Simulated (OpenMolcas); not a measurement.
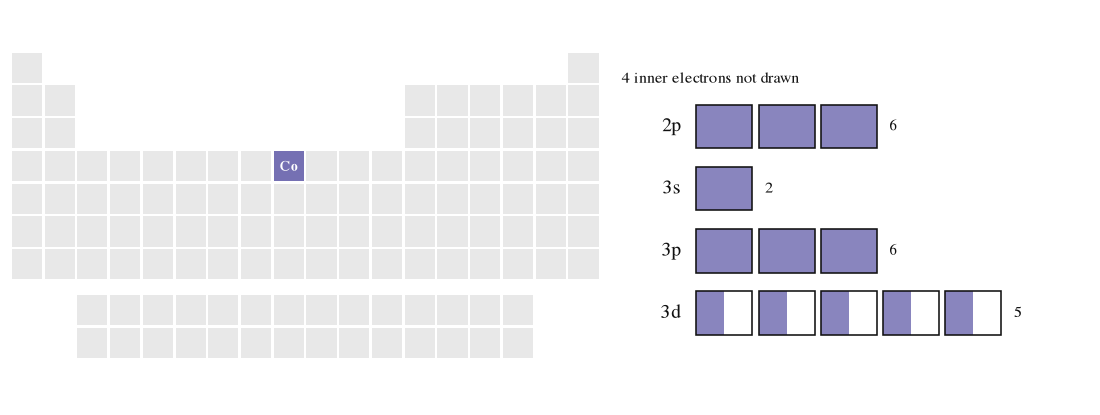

Left, the place of cobalt in the periodic table; right, the outer shells of the leading configuration of the lowest level: a box for each of the 2l + 1 orbitals, shaded by the share of the shell that is filled, with the electron count at the right.

Run report: Co⁴⁺, multiconfigurational calculation (part 1 of 2)

Co⁴⁺, among 6 point charges of −2 e at 1.82 Å, octahedron (Oh), whose field is part of the energies. Computed at this level: state-averaged CASSCF, active space 5 electrons in the shell 3d, basis ANO-RCC-VDZP, DKH2 scalar Hamiltonian, spin-orbit coupling by RASSI with atomic mean-field integrals (OpenMolcas).

## Input
```
&GATEWAY
Coord
1

Co 0.0 0.0 0.0
Basis=ANO-RCC-VDZP
Group=XYZ
NoMove
AngMom=0.0 0.0 0.0
AMFI
XField
3 Angstrom 0
1.820000 0.000000 0.000000 -2.000000
0.000000 1.820000 0.000000 -2.000000
0.000000 0.000000 1.820000 -2.000000
&SEWARD
&RASSCF
FileOrb=start.orb
Symmetry=1
Spin=6
nActEl=5 0 0
Inactive=3 6
Ras2=5 0
CIRoot=1 1 1
SDav=1
CIMx=300
Iter=120 100
PrWF=0.3
OrbListing=Nothing
MaxOrb=0
>>> COPY $Project.JobIph JOB001
&RASSCF
FileOrb=start.orb
Symmetry=1
Spin=4
nActEl=5 0 0
Inactive=3 6
Ras2=5 0
CIRoot=24 24 1
SDav=24
CIMx=300
Iter=120 100
PrWF=0.3
OrbListing=Nothing
MaxOrb=0
>>> COPY $Project.JobIph JOB002
&RASSCF
FileOrb=start.orb
Symmetry=1
Spin=2
nActEl=5 0 0
Inactive=3 6
Ras2=5 0
CIRoot=75 75 1
SDav=75
CIMx=300
Iter=120 100
PrWF=0.3
OrbListing=Nothing
MaxOrb=0
>>> COPY $Project.JobIph JOB003
&RASSI
NrOfJobIphs=3 1 24 75
1
1 2 3 4 5 6 7 8 9 10 11 12 13 14 15 16 17 18 19 20 21 22 23 24
1 2 3 4 5 6 7 8 9 10 11 12 13 14 15 16 17 18 19 20 21 22 23 24 25 26 27
28 29 30 31 32 33 34 35 36 37 38 39 40 41 42 43 44 45 46 47 48 49 50 51
52 53 54 55 56 57 58 59 60 61 62 63 64 65 66 67 68 69 70 71 72 73 74 75
IphNames
JOB001
JOB002
JOB003
EJob
SpinOrbit
DIPRint=1.0
SOCoupling=1000.0
Subsets=2
Property=9
'ANGMOM' 1 'ANGMOM' 2 'ANGMOM' 3 'MLTPL  1' 1 'MLTPL  1' 2 'MLTPL  1' 3
'AMFI' 1 'AMFI' 2 'AMFI' 3
SOProperty=3
'ANGMOM' 1 'ANGMOM' 2 'ANGMOM' 3
```

The file start.orb holds starting orbitals from an earlier step. A driver script formed the levels outside the program, from RASSI's spin-orbit matrix and the active-space energies, averaged over the components of each term or state.

Run as:
```bash
OMP_NUM_THREADS=1 MOLCAS_MEM=1689 MOLCAS_PROJECT=a pymolcas a.inp > a.log  # once for each step of the input, in one work folder
```

## Output (extracts)
```
--- SEWARD ---
Basis set label: CO.ANO-RCC...5S4P2D1F.

      Electronic valence basis set:
      ------------------
      Associated Effective Charge  27.000000 au
      Associated Actual Charge     27.000000 au
      Nuclear Model: Point charge

      Shell  nPrim  nBasis  Cartesian Spherical Contaminant
         s      21       5        X
         p      15       4        X
         d      10       2                 X
         f       6       1                 X
                  Relativistic Douglas-Kroll-Hess integrals:
                    - DKH order of Hamiltonian: 2
                    - DKH order of Properties : 0
                  Atomic mean-field integrals
--- RASSCF ---
Wave function specifications:
      -----------------------------

      Number of closed shell electrons          18
      Number of electrons in active shells       5
      Max number of holes in RAS1 space          0
      Max nr of electrons in RAS3 space          0
      Number of inactive orbitals                9
      Number of active orbitals                  5
      Number of secondary orbitals              20
      Spin quantum number                      2.5
      State symmetry                             1
Orbital specifications:
      -----------------------

      Symmetry species                           1   2
                                                ag  au
      Frozen orbitals                            0   0
      Inactive orbitals                          3   6
      Active orbitals                            5   0
      RAS1 orbitals                              0   0
      RAS2 orbitals                              5   0
      RAS3 orbitals                              0   0
      Secondary orbitals                         7  13
      Deleted orbitals                           0   0
      Number of basis functions                 15  19
      Number of CSFs                             1
      Number of root(s) required                 1
      Iter CI   SX   CI       RASSCF       Energy    max ROT     max BLB   max BLB  Level Ln srch  Step   QN
          iter iter root      energy       change     param      element    value   shift minimum  type update
 Nr of preliminary CI iterations:   1
      Total energies have been shifted. Add                -1000.00 au
        1   1    6    1  -401.23751308    0.00E+00  -2.29E-01*   5  11 2 -7.19E-01*  0.00   0.00    SX    NO
        2   1    5    1  -401.96403174   -7.27E-01*  2.61E-02    6  12 2  3.24E-01*  0.47   0.00    SX    NO
        3   1    5    1  -401.99241297   -2.84E-02*  1.45E-02    6  13 1  3.28E-02*  0.36   0.00    SX    NO
        4   1    5    1  -401.99424569   -1.83E-03* -3.08E-03    4  10 2  2.20E-02*  0.40   0.00    SX    NO
        5   1    4    1  -401.99441661   -1.71E-04* -9.89E-04    6  12 2 -4.38E-03*  0.38   0.78    QN   YES
        6   1    4    1  -401.99443448   -1.79E-05* -6.39E-05    4  10 2  2.62E-04*  0.39   1.02    QN   YES
        7   1    3    1  -401.99443456   -7.71E-08*  9.50E-06    4  10 2  5.85E-05   0.39   1.18    QN   YES
        8   1    2    1  -401.99443456   -2.10E-09   3.22E-07    6   9 2 -1.22E-06   0.39   1.01    QN   YES
      Convergence after  8 iterations
        9   1    2    1  -401.99443456   -2.50E-12   3.22E-07    6  12 2 -1.73E-07   0.39   1.01    QN   YES
      Natural orbitals and occupation numbers for root  1
      sym 1:   1.000000   1.000000   1.000000   1.000000   1.000000
::    RASSCF root number  1 Total energy:  -1401.99443456
--- RASSCF ---
Wave function specifications:
      -----------------------------

      Number of closed shell electrons          18
      Number of electrons in active shells       5
      Max number of holes in RAS1 space          0
      Max nr of electrons in RAS3 space          0
      Number of inactive orbitals                9
      Number of active orbitals                  5
      Number of secondary orbitals              20
      Spin quantum number                      1.5
      State symmetry                             1
Orbital specifications:
      -----------------------

      Symmetry species                           1   2
                                                ag  au
      Frozen orbitals                            0   0
      Inactive orbitals                          3   6
      Active orbitals                            5   0
      RAS1 orbitals                              0   0
      RAS2 orbitals                              5   0
      RAS3 orbitals                              0   0
      Secondary orbitals                         7  13
      Deleted orbitals                           0   0
      Number of basis functions                 15  19
      Number of CSFs                            24
      Number of root(s) required                24
      Iter CI   SX   CI       RASSCF       Energy    max ROT     max BLB   max BLB  Level Ln srch  Step   QN
          iter iter root      energy       change     param      element    value   shift minimum  type update
 Nr of preliminary CI iterations:   1
      Total energies have been shifted. Add                -1000.00 au
        1   1    3    0  -401.74901772    0.00E+00   1.21E-02    4  11 1 -2.52E-02*  0.38   0.00    SX    NO
        2   1    4    0  -401.75030654   -1.29E-03*  1.43E-03    4  11 2 -1.74E-02*  0.36   0.00    SX    NO
        3   1    4    0  -401.75039573   -8.92E-05*  9.85E-04    4  11 2  2.25E-03*  0.37   0.00    SX    NO
        4   1    4    0  -401.75040360   -7.87E-06* -2.16E-04    4  11 2 -1.42E-03*  0.36   0.00    SX    NO
        5   1    4    0  -401.75040438   -7.72E-07* -7.02E-05    4  11 2  3.31E-04*  0.37   0.76    QN   YES
        6   1    3    0  -401.75040447   -8.97E-08*  4.06E-06    4  11 2 -1.53E-05   0.37   1.01    QN   YES
        7   1    2    0  -401.75040447   -2.85E-10  -6.94E-07    4  11 2 -3.62E-06   0.37   1.20    QN   YES
      Convergence after  7 iterations
        8   1    2    0  -401.75040447   -9.78E-12  -6.94E-07    4  11 1 -4.33E-08   0.37   1.20    QN   YES
      Natural orbitals and occupation numbers for root  1
      sym 1:   1.545072   1.108218   0.448962   0.887727   1.010021
      Natural orbitals and occupation numbers for root  2
      sym 1:   1.001660   1.269622   0.602181   1.392925   0.733613
      Natural orbitals and occupation numbers for root  3
      sym 1:   1.485516   1.019093   0.840531   1.159158   0.495703
::    RASSCF root number  1 Total energy:  -1401.80724559
::    RASSCF root number  2 Total energy:  -1401.80724559
::    RASSCF root number  3 Total energy:  -1401.80724559
::    RASSCF root number  4 Total energy:  -1401.80291546
::    RASSCF root number  5 Total energy:  -1401.80291546
::    RASSCF root number  6 Total energy:  -1401.80291546
::    RASSCF root number  7 Total energy:  -1401.80172492
::    RASSCF root number  8 Total energy:  -1401.80172492
::    RASSCF root number  9 Total energy:  -1401.80133619
::    RASSCF root number 10 Total energy:  -1401.76638863
::    RASSCF root number 11 Total energy:  -1401.76638863
::    RASSCF root number 12 Total energy:  -1401.76638863
::    RASSCF root number 13 Total energy:  -1401.75705913
::    RASSCF root number 14 Total energy:  -1401.75705913
::    RASSCF root number 15 Total energy:  -1401.75705913
::    RASSCF root number 16 Total energy:  -1401.75454648
::    RASSCF root number 17 Total energy:  -1401.75454648
::    RASSCF root number 18 Total energy:  -1401.67307668
::    RASSCF root number 19 Total energy:  -1401.67307668
::    RASSCF root number 20 Total energy:  -1401.67307668
::    RASSCF root number 21 Total energy:  -1401.66896988
::    RASSCF root number 22 Total energy:  -1401.66896988
::    RASSCF root number 23 Total energy:  -1401.66896988
::    RASSCF root number 24 Total energy:  -1401.66886208
--- RASSCF ---
Wave function specifications:
      -----------------------------

      Number of closed shell electrons          18
      Number of electrons in active shells       5
      Max number of holes in RAS1 space          0
      Max nr of electrons in RAS3 space          0
      Number of inactive orbitals                9
      Number of active orbitals                  5
      Number of secondary orbitals              20
      Spin quantum number                      0.5
      State symmetry                             1
Orbital specifications:
      -----------------------

      Symmetry species                           1   2
                                                ag  au
      Frozen orbitals                            0   0
      Inactive orbitals                          3   6
      Active orbitals                            5   0
      RAS1 orbitals                              0   0
      RAS2 orbitals                              5   0
      RAS3 orbitals                              0   0
      Secondary orbitals                         7  13
      Deleted orbitals                           0   0
      Number of basis functions                 15  19
      Number of CSFs                            75
      Number of root(s) required                75
      Iter CI   SX   CI       RASSCF       Energy    max ROT     max BLB   max BLB  Level Ln srch  Step   QN
          iter iter root      energy       change     param      element    value   shift minimum  type update
 Nr of preliminary CI iterations:   1
      Total energies have been shifted. Add                -1000.00 au
        1   1    3    0  -401.60482479    0.00E+00  -6.58E-03    6  13 1 -1.51E-02*  0.36   0.00    SX    NO
        2   1    4    0  -401.60529592   -4.71E-04*  8.90E-04    4  12 2 -1.07E-02*  0.35   0.00    SX    NO
        3   1    4    0  -401.60532997   -3.40E-05*  5.38E-04    4  12 2  1.49E-03*  0.35   0.00    SX    NO
        4   1    4    0  -401.60533311   -3.14E-06*  1.35E-04    4  12 2 -9.10E-04*  0.35   0.00    SX    NO
        5   1    4    0  -401.60533343   -3.23E-07* -4.02E-05    4  12 2  2.23E-04*  0.35   0.76    QN   YES
        6   1    3    0  -401.60533347   -3.94E-08*  1.89E-06    4  12 2 -9.56E-06   0.35   1.01    QN   YES
        7   1    2    0  -401.60533347   -1.03E-10  -3.35E-07    4  12 2 -2.24E-06   0.35   1.21    QN   YES
      Convergence after  7 iterations
        8   1    2    0  -401.60533347   -3.87E-12  -3.35E-07    4  12 2  2.64E-08   0.35   1.21    QN   YES
      Natural orbitals and occupation numbers for root  1
      sym 1:   1.459428   1.039563   0.499369   0.557721   1.443918
      Natural orbitals and occupation numbers for root  2
      sym 1:   1.040114   1.459027   0.558193   0.499211   1.443454
      Natural orbitals and occupation numbers for root  3
      sym 1:   1.421470   1.422080   0.590302   0.488960   1.077188
::    RASSCF root number  1 Total energy:  -1401.72669871
::    RASSCF root number  2 Total energy:  -1401.72669871
::    RASSCF root number  3 Total energy:  -1401.72669871
::    RASSCF root number  4 Total energy:  -1401.72432776
::    RASSCF root number  5 Total energy:  -1401.72307598
::    RASSCF root number  6 Total energy:  -1401.72307598
::    RASSCF root number  7 Total energy:  -1401.72307598
::    RASSCF root number  8 Total energy:  -1401.72236121
::    RASSCF root number  9 Total energy:  -1401.72236121
::    RASSCF root number 10 Total energy:  -1401.72236121
::    RASSCF root number 11 Total energy:  -1401.72130911
::    RASSCF root number 12 Total energy:  -1401.72130911
::    RASSCF root number 13 Total energy:  -1401.71955546
::    RASSCF root number 14 Total energy:  -1401.69368509
::    RASSCF root number 15 Total energy:  -1401.69368509
::    RASSCF root number 16 Total energy:  -1401.69368509
::    RASSCF root number 17 Total energy:  -1401.68628249
::    RASSCF root number 18 Total energy:  -1401.68628249
::    RASSCF root number 19 Total energy:  -1401.67792559
::    RASSCF root number 20 Total energy:  -1401.67792559
::    RASSCF root number 21 Total energy:  -1401.67792559
::    RASSCF root number 22 Total energy:  -1401.67426663
::    RASSCF root number 23 Total energy:  -1401.67127181
::    RASSCF root number 24 Total energy:  -1401.67127181
::    RASSCF root number 25 Total energy:  -1401.67127181
::    RASSCF root number 26 Total energy:  -1401.65925524
::    RASSCF root number 27 Total energy:  -1401.65925524
::    RASSCF root number 28 Total energy:  -1401.65925524
::    RASSCF root number 29 Total energy:  -1401.65703706
::    RASSCF root number 30 Total energy:  -1401.65703706
```

(Continued in part 2.) Outcome of the run: converged.

Run time: the OpenMolcas run behind this took 24 s of wall time on one thread of Arm Neoverse V1. The host was shared with other jobs.
